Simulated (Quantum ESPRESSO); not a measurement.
# Infrared lines of GaAs

GaAs, cubic, space group F4̄3m (No. 216), with a = 5.746 Å. Zone-centre modes computed with PBE in Quantum ESPRESSO (a plane-wave cutoff of 1143 eV and 8 × 8 × 8 k-points), at the computed lattice constants. Each line is drawn with a width of 8 cm⁻¹, chosen for the plot; the lines are those of transverse modes, and the longitudinal ones of polar modes lie higher.

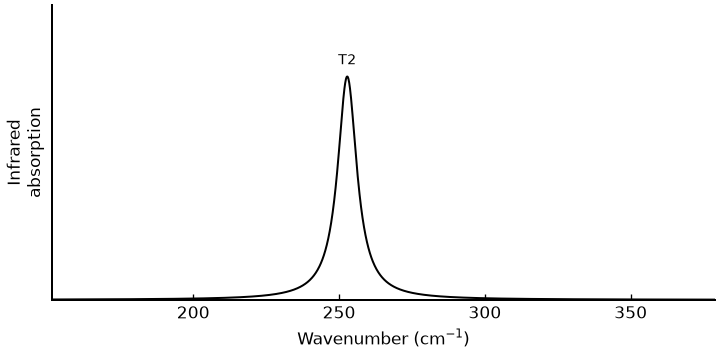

With two atoms in the primitive cell there are 3 optical modes. The two transverse ones lie at 252.8 cm⁻¹; the longitudinal one is lifted by its electric field.

Measured cost of this study's runs, whether or not they are used above (PBE, GaAs, 2 atoms, k-mesh 8×8×8, cutoff 84 Ry), on shared hosts:

| program | run | hardware | wall time |
| --- | --- | --- | --- |
| Quantum ESPRESSO's pw.x | SCF | 4 MPI ranks of Arm Neoverse V1 | 13 s |
| Quantum ESPRESSO's ph.x | phonons by linear response | 4 MPI ranks of Arm Neoverse V1 | 6.8 min |
| Quantum ESPRESSO's dynmat.x | zone-centre modes, IR and Raman | 1 thread of Arm Neoverse V1 | 0.45 s |

Each time is that of one step. Some steps read the files of earlier runs, which need not all be listed here.

[This study's Quantum ESPRESSO runs used version 7.5.]
